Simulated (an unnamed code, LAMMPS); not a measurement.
# 42Ga2O3-58Al2O3 (mol %) with crystalline order left by the classical run (95 atoms): a short ab initio trajectory

Aim: follow 42Ga2O3-58Al2O3 (mol %) with crystalline order left by the classical run (95 atoms) for a short time with forces from DFT, then look at structure and electrons in the last frame.

Main program and level: unnamed code; Kohn-Sham DFT, revPBE, PAW (set soft_2), plane waves.

## Step 1: Set-up

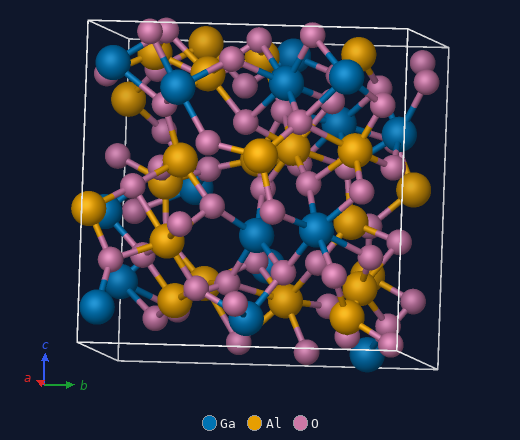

The starting structure, seen slightly off an axis (gallium blue, aluminium orange, oxygen pink). Bonds to atoms that aren't drawn are left out. Some periodic images of atoms are drawn too.

The cell holds 95 atoms: 16 Ga, 22 Al and 57 O. Cell: a = 9.820 Å, b = 9.820 Å, c = 9.820 Å, α = 90.0°, β = 90.0°, γ = 90.0°. 95 atoms (16 Fe, 22 Al, 57 O) placed at random at 3.62 g/cm³, melted at 5000 K for 10 ps at fixed volume with the Morse and Coulomb pair potential with partial charges (Pedone, Malavasi, Menziani, Cormack and Segre, J. Phys. Chem. B 110, 11780 (2006)). Quenched from 5000 K to 300 K at 100 K/ps and fixed volume, held 10 ps at zero pressure, then minimised at fixed cell. Then Fe was replaced by Ga and the cell scaled by 1.006 (the potential has no terms for the new elements, so the cell is a start for a DFT relaxation).

Limits known from the start: The quench rate of 100 K/ps is orders of magnitude faster than experiment, which tends to freeze in extra defects. The network of bonds at the start is that of the classical potential that made the cell. Only the Γ point is sampled, in a cell whose shortest periodic width is 10 Å.

## Step 2: Making the structure

A classical potential supplies the starting structure, since it reaches far longer times than DFT.

This step: classical MD, Morse and Coulomb pair potential with partial charges (Pedone, Malavasi, Menziani, Cormack and Segre, J. Phys. Chem. B 110, 11780 (2006)) (LAMMPS 22 Jul 2025 - Update 4).

The input, in.lmp:

```
# melt-quench of Fe16Al22O57
units metal
atom_style charge
boundary p p p
region box block 0 10.3205 0 10.3205 0 10.3205
create_box 3 box
mass 1 55.8450   # Fe
mass 2 26.9815   # Al
mass 3 15.9990   # O
create_atoms 1 random 16 544888 NULL overlap 1.5 maxtry 2000
create_atoms 2 random 22 544895 NULL overlap 1.5 maxtry 2000
create_atoms 3 random 57 544902 NULL overlap 1.5 maxtry 2000
pair_style hybrid/overlay pedone 5.5 coul/long 8.0
pair_coeff * * coul/long
pair_coeff 1 3 pedone 0.418981 1.620376 2.382183 2   # Fe-O
pair_coeff 2 3 pedone 0.361581 1.900442 2.164818 0.9   # Al-O
pair_coeff 3 3 pedone 0.042395 1.379316 3.618701 22   # O-O
set type 1 charge 1.8
set type 2 charge 1.8
set type 3 charge -1.2
kspace_style pppm 1.0e-4
neigh_modify delay 0 every 1 check yes
thermo_style custom step time temp pe press density
thermo_modify norm yes
timestep 0.002
thermo 100
min_style cg
minimize 1e-4 1e-4 200 2000
reset_timestep 0
velocity all create 5000 544889 mom yes dist gaussian
fix lim all nve/limit 0.05
fix lan all langevin 5000 5000 0.2 544890 zero yes
thermo 500
run 1000 post no
# [... 10 lines left out ...]
thermo 1666
fix md all npt temp 300 300 0.2 iso 0 0 2
run 5000 post no
unfix md
thermo 100
min_style cg
minimize 0 1e-3 2000 20000
write_dump all custom glass.dump id type xs ys zs modify sort id
```

Command:

```
lmp -in in.lmp -log none -nocite
```

Numbers of over 12 decimals in the logs are rounded to 6 here.

Log:

```text
LAMMPS (22 Jul 2025 - Update 4)
Created orthogonal box = (0 0 0) to (10.3205 10.3205 10.3205)
Created 16 atoms
Created 22 atoms
Created 57 atoms
PPPM initialization ...
  G vector (1/distance) = 0.38738938
  grid = 12 12 12
  estimated relative force accuracy = 4.2781959e-05
   Step          Time           Temp          PotEng         Press         Density
         0   0              0             -3.7335021      661065.43      3.623992
        75   0.15           0             -13.344242     -111686.43      3.623992
75 steps with 95 atoms
Minimization stats:
  Stopping criterion = energy tolerance
  Energy initial, next-to-last, final =
     -3.73350211183216  -13.3434349704661  -13.3442424170861
  Force two-norm initial, final = 282.03254 1.9809719
  Iterations, force evaluations = 75 94
   Step          Time           Temp          PotEng         Press         Density
[... 12 lines left out ...]
[... 1 line left out ...]
5000 steps with 95 atoms
   Step          Time           Temp          PotEng         Press         Density
[... 12 lines left out ...]
23500 steps with 95 atoms
   Step          Time           Temp          PotEng         Press         Density
[... 3 lines left out ...]
     33320   66.64          302.81849     -13.508825      7410.5835      4.2961599
     34500   69             302.3656      -13.50821       3457.2706      4.2832091
5000 steps with 95 atoms
   Step          Time           Temp          PotEng         Press         Density
     34500   69             302.3656      -13.508183      3501.9499      4.2832091
     34513   69.026         302.3656      -13.54806      -5922.7382      4.2832091
13 steps with 95 atoms
Minimization stats:
  Stopping criterion = linesearch alpha is zero
  Energy initial, next-to-last, final =
     -13.5081832219044  -13.5480595742778  -13.5480595742778
  Force two-norm initial, final = 12.39455 0.58122264
  Iterations, force evaluations = 13 61
```

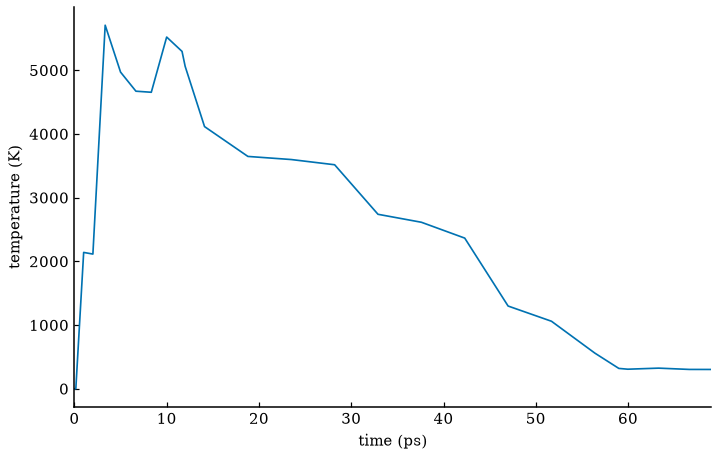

Temperature against time.

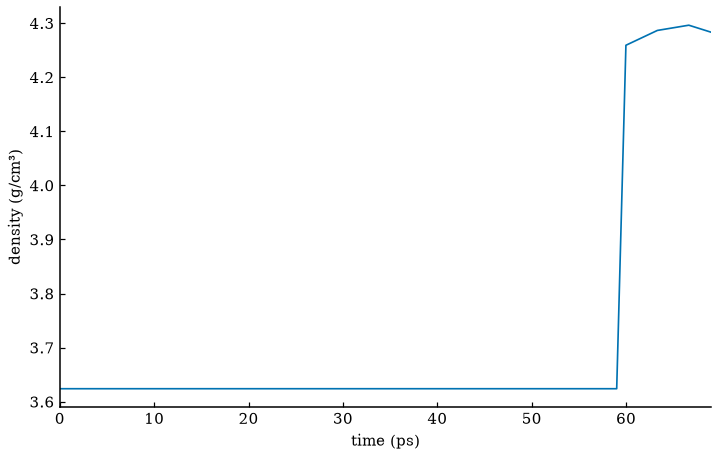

Density, plotted against time.

## Step 3: Single point at the start

A single point comes first, to see the forces before anything moves.

The input, input.yaml:

```yaml
crystal:
  lattice:
    - [9.81985, 0.0, 0.0]
    - [0.0, 9.81985, 0.0]
    - [0.0, 0.0, 9.81985]
  atoms:
    - { symbol: Ga, position: [0.4423, 0.91222, 0.70249] }
    - { symbol: Ga, position: [0.22053, 0.69405, 0.74208] }
    - { symbol: Ga, position: [0.71797, 0.04625, 0.88625] }
    - { symbol: Ga, position: [0.20706, 0.80497, 0.0287] }
    - { symbol: Ga, position: [0.02935, 0.46206, 0.30495] }
    - { symbol: Ga, position: [0.58349, 0.01844, 0.43022] }
    - { symbol: Ga, position: [0.98077, 0.05649, 0.11156] }
    - { symbol: Ga, position: [0.2915, 0.03675, 0.2305] }
    - { symbol: Ga, position: [0.56123, 0.49261, 0.37029] }
    - { symbol: Ga, position: [0.72144, 0.59049, 0.83636] }
    - { symbol: Ga, position: [0.7622, 0.49505, 0.10097] }
    - { symbol: Ga, position: [0.7802, 0.70738, 0.3804] }
    - { symbol: Ga, position: [0.01439, 0.51763, 0.95983] }
    - { symbol: Ga, position: [0.03175, 0.22893, 0.5426] }
    - { symbol: Ga, position: [0.92323, 0.27753, 0.80382] }
    - { symbol: Ga, position: [0.94386, 0.80664, 0.84851] }
    - { symbol: Al, position: [0.1323, 0.02251, 0.8056] }
    - { symbol: Al, position: [0.73488, 0.8139, 0.63184] }
    - { symbol: Al, position: [0.63157, 0.33219, 0.86404] }
    - { symbol: Al, position: [0.67443, 0.26073, 0.59164] }
    - { symbol: Al, position: [0.15368, 0.26084, 0.9836] }
    - { symbol: Al, position: [0.4006, 0.46994, 0.93322] }
    - { symbol: Al, position: [0.06931, 0.77994, 0.28114] }
    - { symbol: Al, position: [0.88531, 0.00728, 0.42201] }
    - { symbol: Al, position: [0.34372, 0.75761, 0.43061] }
    - { symbol: Al, position: [0.95571, 0.54738, 0.59586] }
    - { symbol: Al, position: [0.14083, 0.92371, 0.54771] }
    - { symbol: Al, position: [0.57623, 0.24606, 0.16022] }
    - { symbol: Al, position: [0.42401, 0.13751, 0.93669] }
    - { symbol: Al, position: [0.27405, 0.4506, 0.62264] }
    - { symbol: Al, position: [0.29809, 0.30015, 0.23118] }
    - { symbol: Al, position: [0.51496, 0.5908, 0.64648] }
    - { symbol: Al, position: [0.50713, 0.81429, 0.2168] }
    - { symbol: Al, position: [0.31132, 0.55731, 0.18322] }
    - { symbol: Al, position: [0.77354, 0.81159, 0.11235] }
    - { symbol: Al, position: [0.33966, 0.17266, 0.54038] }
    - { symbol: Al, position: [0.47463, 0.78111, 0.94491] }
    - { symbol: Al, position: [0.79087, 0.24308, 0.3328] }
    - { symbol: O, position: [0.09239, 0.85499, 0.69911] }
    - { symbol: O, position: [0.09974, 0.38029, 0.85886] }
    - { symbol: O, position: [0.92618, 0.37864, 0.63385] }
    - { symbol: O, position: [0.60349, 0.79215, 0.0621] }
    - { symbol: O, position: [0.07112, 0.92918, 0.9464] }
    - { symbol: O, position: [0.37894, 0.63741, 0.02192] }
    - { symbol: O, position: [0.85325, 0.85384, 0.49852] }
    - { symbol: O, position: [0.21977, 0.2912, 0.59062] }
    - { symbol: O, position: [0.32212, 0.82987, 0.85078] }
    - { symbol: O, position: [0.90394, 0.78369, 0.23223] }
    - { symbol: O, position: [0.44614, 0.30116, 0.86316] }
    - { symbol: O, position: [0.51706, 0.00134, 0.86261] }
    - { symbol: O, position: [0.73726, 0.33225, 0.19119] }
    - { symbol: O, position: [0.26812, 0.4099, 0.05316] }
    - { symbol: O, position: [0.86381, 0.65462, 0.70896] }
    - { symbol: O, position: [0.40395, 0.91822, 0.36976] }
    - { symbol: O, position: [0.42228, 0.48953, 0.52378] }
    - { symbol: O, position: [0.15429, 0.20012, 0.15523] }
    - { symbol: O, position: [0.28595, 0.01428, 0.62022] }
    - { symbol: O, position: [0.13451, 0.56345, 0.61895] }
    - { symbol: O, position: [0.46549, 0.39461, 0.22574] }
    - { symbol: O, position: [0.12621, 0.93197, 0.20201] }
    - { symbol: O, position: [0.35204, 0.53599, 0.77034] }
    - { symbol: O, position: [0.57127, 0.71592, 0.79199] }
    - { symbol: O, position: [0.69048, 0.59708, 0.25002] }
    - { symbol: O, position: [0.64666, 0.66051, 0.52981] }
    - { symbol: O, position: [0.59293, 0.48362, 0.97496] }
    - { symbol: O, position: [0.41891, 0.66808, 0.29779] }
    - { symbol: O, position: [0.97128, 0.19087, 0.97199] }
    - { symbol: O, position: [0.63452, 0.19826, 0.9947] }
    - { symbol: O, position: [0.09973, 0.67133, 0.89935] }
    - { symbol: O, position: [0.68654, 0.3669, 0.4506] }
    - { symbol: O, position: [0.86877, 0.07889, 0.2663] }
    - { symbol: O, position: [0.4064, 0.16472, 0.11289] }
    - { symbol: O, position: [0.37382, 0.88863, 0.10973] }
    - { symbol: O, position: [0.78063, 0.12895, 0.50134] }
    - { symbol: O, position: [0.59444, 0.9163, 0.59007] }
    - { symbol: O, position: [0.82986, 0.43092, 0.90098] }
    - { symbol: O, position: [0.93818, 0.58858, 0.42386] }
    - { symbol: O, position: [0.60114, 0.14425, 0.29775] }
    [... 11 atom lines left out ...]
    - { symbol: O, position: [0.81745, 0.95656, 0.0281] }
    - { symbol: O, position: [0.833, 0.68144, 0.98175] }
    - { symbol: O, position: [0.79432, 0.90287, 0.77242] }
    - { symbol: O, position: [0.96177, 0.30324, 0.37713] }
    - { symbol: O, position: [0.0214, 0.12297, 0.71528] }
    - { symbol: O, position: [0.65352, 0.86249, 0.30626] }
kpoints:
  mp_grid: { grid: [1, 1, 1] }
hamiltonian:
  xc: revpbe
scf:
  occupations: { method: fixed }
output:
  forces: true
```

Command:

```
dft run input.yaml --threads 4 --pin off --max-ram 8192MiB --backend cpu --events-out ev --progress --plain --runs-dir out
```

Log:

```text
Engine: dft, aarch64-unknown-linux-gnu
Pseudopotentials: kind: paw
Pseudopotential: Ga, paw, valence charge 13, recommended cutoff 420 eV (normal), Ga.paw
Pseudopotential: Al, paw, valence charge 3, recommended cutoff 420 eV (normal), Al.paw
Pseudopotential: O, paw, valence charge 6, recommended cutoff 420 eV (normal), O.paw
[... 5 lines on functional and potentials left out ...]
Crystal: 95 atoms, lattice volume = 946.923 Å³
Basis set: ecut = 420 eV, 18613 PW (Γ), exchange–correlation on 144×144×144 points (8 copies of the dense FFT grid, shifted against one another)
Bands: 403, of which v1, the nominal top of the filled ones, is band 308 counted from 1 (307 counted from 0)
Symmetry: 1 space group operations
Space group: P1 (ITA 1), of the structure as read, at distance tolerance 9.8e-5 Å
k-points: 1
[... 10 lines on functional and potentials left out ...]
Initial density: superposition of atomic densities (neutral atoms: chi_scale 0, normalization atom), corrected by the library's trained network
Initial wavefunctions: pseudopotential atomic-orbital guess
Functional: x = revpbe(κ = 1.245, μ = 0.219515), c = pbe(β = 0.066725)
SCF iter   1: F=—  HF=-104953.839817 eV  |F-HF|=—  |Δ(HF+E_count)|=         —  Δρ=4.48e-3  dr2=1.86e-1  ethr=1.77e-3  ⟨swp⟩=5.0  Hψ=1280  notcnv=0  defer=92
preconditioner: auto → Resta (q_TF=auto, 2.540 Å⁻¹)  ε∞=4.0  [insulator: Δε(μ)=2.678 eV  Ē_g=17.397 eV  n_scr=250 (ndim 8)  ℏωp=29.9 eV  f_vac=0.016  ε∞_Penn≈4.0]
SCF iter   2: F=—  HF=-104953.808693 eV  |F-HF|=—  |Δ(HF+E_count)|=   3.11e-2  Δρ=2.13e-3  dr2=2.65e-2  ethr=3.01e-5  ⟨swp⟩=2.0  Hψ=720  notcnv=0  defer=93
SCF iter   3: F=—  HF=-104953.810984 eV  |F-HF|=—  |Δ(HF+E_count)|=   2.29e-3  Δρ=8.90e-4  dr2=7.30e-3  ethr=4.31e-6  ⟨swp⟩=3.0  Hψ=602  notcnv=0  defer=93
SCF iter   4: F=—  HF=-104953.811796 eV  |F-HF|=—  |Δ(HF+E_count)|=   8.12e-4  Δρ=2.40e-4  dr2=4.96e-4  ethr=1.19e-6  ⟨swp⟩=2.0  Hψ=485  notcnv=0  defer=93
SCF iter   5: F=—  HF=-104953.811947 eV  |F-HF|=—  |Δ(HF+E_count)|=   1.51e-4  Δρ=1.19e-4  dr2=1.20e-4  ethr=8.06e-8  ⟨swp⟩=2.0  Hψ=618  notcnv=0  defer=93
SCF iter   6: F=—  HF=-104953.812013 eV  |F-HF|=—  |Δ(HF+E_count)|=   6.58e-5  Δρ=3.67e-5  dr2=1.34e-5  ethr=1.95e-8  ⟨swp⟩=2.0  Hψ=591  notcnv=0  defer=90
SCF iter   7: F=—  HF=-104953.813314 eV  |F-HF|=—  |Δ(HF+E_count)|=   1.30e-3  Δρ=2.05e-5  dr2=3.79e-6  ethr=2.18e-9  ⟨swp⟩=2.0  Hψ=711  notcnv=0  defer=90
SCF iter   8: F=—  HF=-104953.813317 eV  |F-HF|=—  |Δ(HF+E_count)|=   2.16e-6  Δρ=4.96e-6  dr2=2.69e-7  ethr=6.15e-10  ⟨swp⟩=2.0  Hψ=616  notcnv=0  defer=90
SCF iter   9: F=—  HF=-104953.813317 eV  |F-HF|=—  |Δ(HF+E_count)|=   4.20e-7  Δρ=4.13e-6  dr2=1.30e-7  ethr=1.62e-11  ⟨swp⟩=4.0  Hψ=1263  notcnv=0
SCF iter  10: F=-104953.813317 eV  HF=-104953.813317 eV  |F-HF|=1.05e-8  |Δ(HF+E_count)|=   1.18e-9  Δρ=1.04e-6  dr2=9.48e-9  ethr=1.62e-11  ⟨swp⟩=4.0  Hψ=1149  notcnv=0
SCF 1 converged in 10 iterations: F = -104953.813317 eV  dr2 = 9.48e-9
  greatest PAW one-centre occupation: 0.998 electrons in one spin orbital (limit 2), on the Ga atom at site 1 (counted from 0), in its partial waves of l = 2
SCF converged after 10 iterations
Free energy (F): -104953.813317 eV
Harris-Foulkes:  -104953.813317 eV  (|F-HF|=1.05e-8)
Internal energy: -104953.813317 eV  (E = F + TS)
E sigma→0 (E₀):  -104953.813317 eV
Fermi energy:    7.897645 eV
--- Per-component energies (eV) ---
  E_band       = -503.636787
  E_kinetic    = 12590.252249
  E_local      = -55338.597058  (includes V_loc(G=0)·N_el)
  E_nonlocal   = 9849.971073
  E_hartree    = 24173.298355
  E_xc         = -6229.289368
  E_vxc        = -6980.522743  (∫ρ·V_xc dr)
  E_paw        = -51474.609111  (= ΣΔE_a)
  E_vpaw       = -8971.472715  (= ΣTr[D̂ρ^β])
  E_aug_tail   = 0.139655  (compensation charges beyond the density's cutoff)
  E_ewald      = -38522.351272
  E_core_change = -2.627840  (= ΣΔE_core)
  E_smearing   = -0.000000  (= −TS)
  E_closure    = 0.000000  (closes the sum)
  Σ components = -104953.813317   (vs F -104953.813317, Δ=0.00e0)
--- Forces (eV/Å), atoms counted from 1 ---
  atom   1  Ga    -0.29659881     0.27266763    -0.76286068
  atom   2  Ga    -0.04024958    -0.12879335    -0.13557868
  atom   3  Ga    -0.29919146    -0.27265011     0.44467214
  atom   4  Ga    -0.03988587    -0.15668664     0.87977979
  atom   5  Ga     0.27762720    -0.33074295     0.07242307
  atom   6  Ga    -0.52097766    -0.15178702    -0.56108339
  atom   7  Ga    -0.18238029     0.39235513     0.00812733
  atom   8  Ga     0.11091087    -0.25734263    -0.06853482
  atom   9  Ga     0.33192184    -0.81870028     0.16174096
  atom  10  Ga     0.19511891    -0.43160767     0.05250627
  atom  11  Ga     0.06807391    -0.71393747     0.37044974
  atom  12  Ga    -0.34377452     0.16195305    -0.20479574
  atom  13  Ga    -0.13510700    -0.81517900    -0.22585537
  atom  14  Ga     0.14406518     0.32444676     0.40948314
[...]
atom  94  O     -1.05548275     1.44898506    -1.08886382
  atom  95  O      1.14340189     0.14138399     0.27317354
  max |Σ_I F_I| component: 4.62e-5 eV/Å
```

It took 9.9 s on 4 threads of Arm Neoverse V2, shared host; peak memory 1.3 GiB.

Numbers from this run:

* free energy: -104953.8133 eV
* free energy per atom: -1104.7770 eV/atom
* SCF cycles: 10
* r.m.s. force component: 0.5775 eV/Å
* longest force: 2.183 eV/Å
* Fermi energy: 7.898 eV

The r.m.s. force component of 0.58 eV/Å sets the starting point.

Neighbours are counted within 2.49 Å (O-Al), 2.50 Å (O-Ga).

Length of the force by element and coordination:

```tsv
element	coordination	atoms	mean length of the force (eV/Å)	spread	least	most
Al	all	22	0.806	0.314	0.331	1.72
Al	4	7	0.739	0.232	0.354	1.02
Al	5	8	0.757	0.106	0.572	0.873
Al	6	7	0.929	0.47	0.331	1.72
Ga	all	16	0.627	0.243	0.191	1.04
Ga	4	1	0.438	0	0.438	0.438
Ga	5	3	0.667	0.137	0.542	0.857
Ga	6	11	0.609	0.265	0.191	1.04
Ga	7	1	0.894	0	0.894	0.894
O	all	57	1.02	0.454	0.183	2.18
O	3	29	1.12	0.449	0.482	2.10
O	4	25	0.995	0.408	0.183	2.18
O	5	3	0.333	0.0904	0.224	0.445
```

(Part 1 of 3 ends here.)

[Logs are printed without paths, hosts, clocks, repeated set-up lines and the standing remarks that a program may print on its own settings, such as how far it seeks lower states.]

[Hosts, paths, dates, database ids (printed as entryN), source tags and the programs' standing remarks are cut or masked in the printed files.]
